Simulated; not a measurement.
# Exchange couplings of KMnAs

KMnAs (space group P4/nmm, No. 129), with a = 4.372 Å and c = 7.975 Å. The couplings belong to the antiferromagnetic state, computed with PBEsol (a plane-wave cutoff of 420 eV and 8 × 8 × 6 k-points); the moments are 3.67 μB on Mn, counted near the atoms alone. They come from small turns of the moments, whose directions were held while everything else could respond. J is defined by E = −Σ J(ij) e(i)·e(j), with unit vectors along the moments and each pair counted twice, so positive values favour parallel moments.

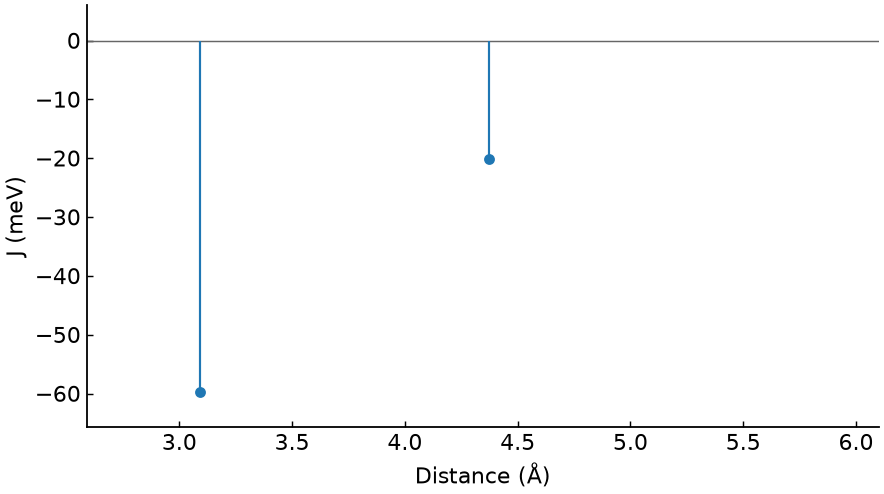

The couplings that matter, and how the neighbours point in this state:

| distance (Å) | parallel neighbours | antiparallel neighbours | J (meV) |
| --- | --- | --- | --- |
| 3.09 | 0 | 4 | −59.7 |
| 4.37 | 4 | 0 | −20.1 |

## Read from the plot

1. What is the strongest coupling?
2. Add up the couplings of one atom, with a plus sign for parallel and a minus sign for antiparallel neighbours. Which ordering temperature does mean-field theory give?

## Answers

1. The strongest coupling, −59.7 meV, joins Mn–Mn pairs 3.09 Å apart (4 neighbours) and favours antiparallel moments.
2. The sum is 158.4 meV. Mean-field theory for classical spins gives T = 2 × 158.4 meV / (3 k_B) = 1230 K. But these couplings join the atoms only into layers, and an isotropic model of layers alone has no transition above 0 K; weak couplings between them and anisotropy decide the real one.

As a check, the couplings were set against total energies of other collinear orders: the costliest of the three lies 416.9 meV a magnetic atom above this state in self-consistent runs, and 477.9 meV by the couplings. Whether the real crystal orders in this way isn't compared here. The cell is a computed one from the Materials Project, not a measured one.

Wall times of the underlying runs (PBEsol, spin-polarised, KMnAs, cutoff 420 eV), all on 8 threads of Arm Neoverse V2, shared host:

| run | atoms | k-mesh | wall time |
| --- | --- | --- | --- |
| SCF | 6 | 8×8×6 | 9.4 s |
| SCF | 12 | 8×4×6 | 17 s |
| SCF | 12 | 4×8×6 | 12 s |
| SCF, exchange couplings and bands, from a saved state | 6 | 8×8×6 | 3.6 min |

Each time is that of one step. Some steps read the files of earlier runs, which need not all be listed here.
